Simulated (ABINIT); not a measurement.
BeS (F-43m): how ε∞ follows the gap

The empty bands of BeS (F-43m) are shifted up rigidly by Δ, and ε∞ is computed for each shift.

It takes space group F-43m (No. 216, cubic). Conventional cell: a = 4.850 Å, b = 4.850 Å, c = 4.850 Å, α = 90.00°, β = 90.00°, γ = 90.00°. S on site c has 4 Be at 2.10 Å as nearest neighbours. Be on site a is surrounded by 4 S at 2.10 Å.

Method: ABINIT 10.8.3, PBE, independent particles, k-mesh 12×12×12, Lorentzian half width 0.04 eV.

Launch of the response step: `optic optic.abi`. The series took 33 s in all, its band step included, on 4 threads of Intel(R) Xeon(R) Processor @ 2.70GHz, with other jobs on the host.

```
Δ (eV)     ε∞
  0.00  5.716
  0.40  5.481
  0.80      ?
  1.20  5.077
  1.60  4.901
  2.00  4.741
```

With one effective transition at E₀ and fixed dipole strength, ε∞ − 1 = A/(E₀ + Δ), so 1/(ε∞ − 1) is linear in Δ.

Working, on the rows shown:

| x = Δ (eV) | y = 1/(ε∞ − 1) |
| --- | --- |
| 0 | 0.212044 |
| 0.4 | 0.223164 |
| 1.2 | 0.245278 |
| 1.6 | 0.256345 |
| 2 | 0.267308 |

Means: x̄ = 1.04, ȳ = 0.24083. Σ(x − x̄)(y − ȳ) = 0.07606, Σ(x − x̄)² = 2.752. Slope = 0.07606 / 2.752 = 0.02764; intercept = ȳ − slope · x̄ = 0.21208. Turned back into ε∞, the line misses the rows shown by at most 0.00088.

Task: Fill in the last column of the withheld row.

Result: At x = 0.8 the line gives y = 0.23419, that is 5.270. The run gave 5.269, so the interpolation is off by 0.00095, 0.1 % of the range in the table.

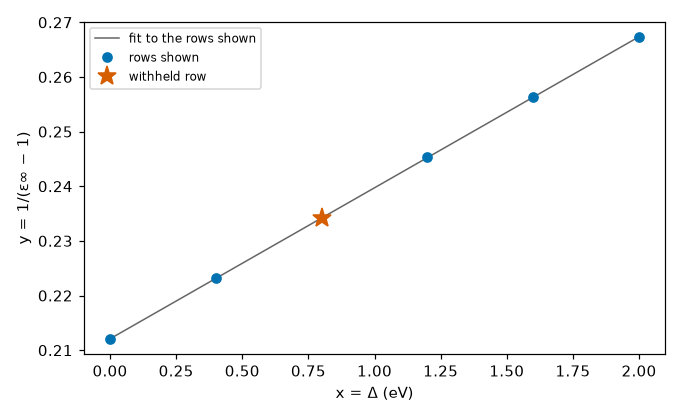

Refitted with all rows, the slope is 0.02764 and the intercept 0.2121. These give E₀ = intercept/slope = 7.7 eV. Over the first step ε∞ falls by 10 % per eV. The cell comes from an older database entry, whose edges can be off by a per cent or so. Excitons are left out and so are local fields; PBE gaps are as a rule too small. The values come from a sum over the points of one k-mesh and carry its error, which grows as the direct gap shrinks.

[Logs are printed without paths, hosts, clocks, repeated set-up lines and the standing remarks that a program may print on its own settings, such as how far it seeks lower states.]
